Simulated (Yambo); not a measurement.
System: rocksalt NaH, space group Fm-3m (No. 225), 2 atoms in the primitive cell; cubic a = 4.880 Å. Starting point: PBEsol, PseudoDojo 0.4.1 SR PBEsol standard, no spin polarisation, no spin-orbit coupling, 6×6×6 k mesh, 1197 eV cutoff, fixed occupations (Yambo). Many-body step: G0W0 with frequency dependence of W plasmon pole, bands in the response 155, bands in the self-energy 155, cutoff of the response matrix 5 Ry and cutoff of exchange and Vxc 88 Ry.

In PBEsol the smallest gap over these k points is 3.57 eV, with direct gaps of 4.41 eV at L, 5.01 eV at (0.17, −0.50, −0.33) and 13.79 eV at Γ.

What does G0W0 give?

Over the k points that were corrected, the smallest gap goes from 3.57 eV in PBEsol ((0.17, −0.50, −0.33) to L) to 6.14 eV in G0W0 ((0.17, −0.50, −0.33) to L), a change of +2.57 eV (+72 %). Counted from the valence top, the lowest empty level moves by +2.57 eV at L, +2.64 eV at (0.17, −0.50, −0.33) and +2.84 eV at Γ: a spread of 0.27 eV on a mean of 2.68 eV, so one scissor shift describes this level only roughly. Only one empty level a point was corrected, so a higher one could drop under them. The top filled level also moves against the valence top, by −0.68 eV at Γ. The quasiparticle weight (renormalisation factor) lies between 0.76 and 0.98 for the top filled and first empty levels.

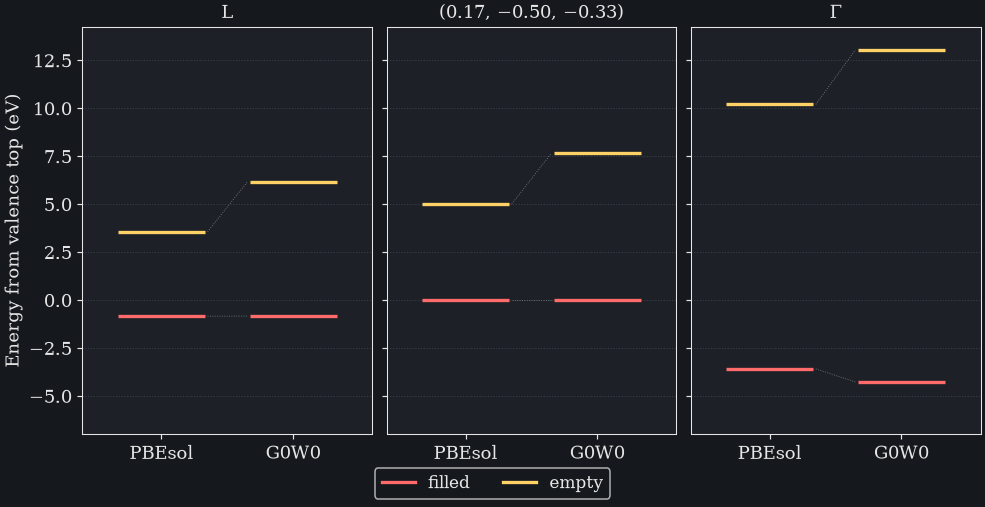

Levels at L, (0.17, −0.50, −0.33) and Γ in PBEsol and in G0W0, each set counted from its own valence top. Only the states that were corrected are drawn, so degenerate partners can be missing.

| k point | PBEsol direct gap (eV) | G0W0 direct gap (eV) |
| --- | --- | --- |
| L | 4.41 | 6.97 |
| (0.17, −0.50, −0.33) | 5.01 | 7.65 |
| Γ | 13.79 | 17.31 |

The k mesh is thin for GW. Bands, cutoffs and mesh are finite, so these values aren't at the basis limit.

Time and hardware: a run of the Yambo calculation behind this (2 atoms in its input) took 9.1 min on one thread of Arm Neoverse V1. The host was shared, so the time is rough. The ground-state run before it isn't counted.
